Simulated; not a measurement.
# Bands of CsPbCl₃ along high-symmetry lines, by element

CsPbCl₃ in the cubic space group Pm3̄m, a = 5.605 Å. A PBE calculation with spin–orbit coupling by the program (a plane-wave cutoff of 420 eV and 6 × 6 × 6 k-points). The size of the dots shows how much of each state lies on each element, as shares of the weight projected on atoms.

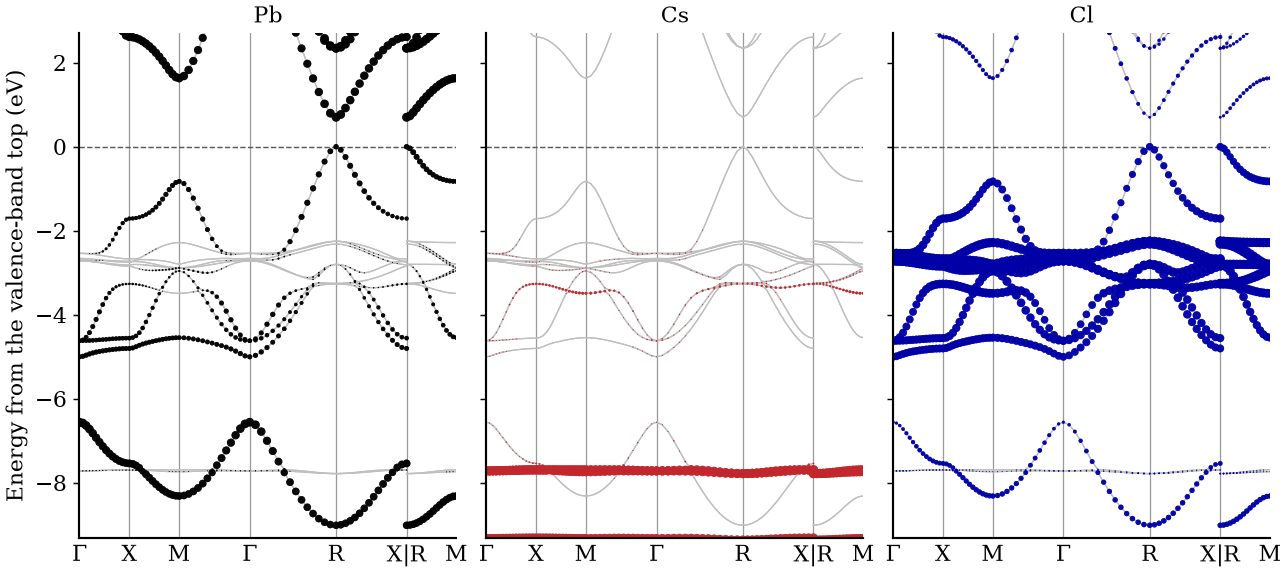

At the valence-band top, at R, 66 % of the weight lies on Cl and 34 % on Pb. At the conduction-band bottom, at R, 92 % of the weight lies on Pb and 8 % on Cl. Both band edges lie at R on this path. The smallest gap on the path, 0.70 eV, is a vertical one to within 0.01 eV. Gaps from PBE tend to fall short of measured ones, often by a third or more.

The run (SCF, bands and DOS, PBE, spin-orbit, CsPbCl3, 5 atoms, k-mesh 6×6×6, cutoff 420 eV, dense mesh 8×8×8) took 81 s on 4 threads of Intel Xeon Platinum 8375C at 2.90GHz (Ice Lake), shared host.
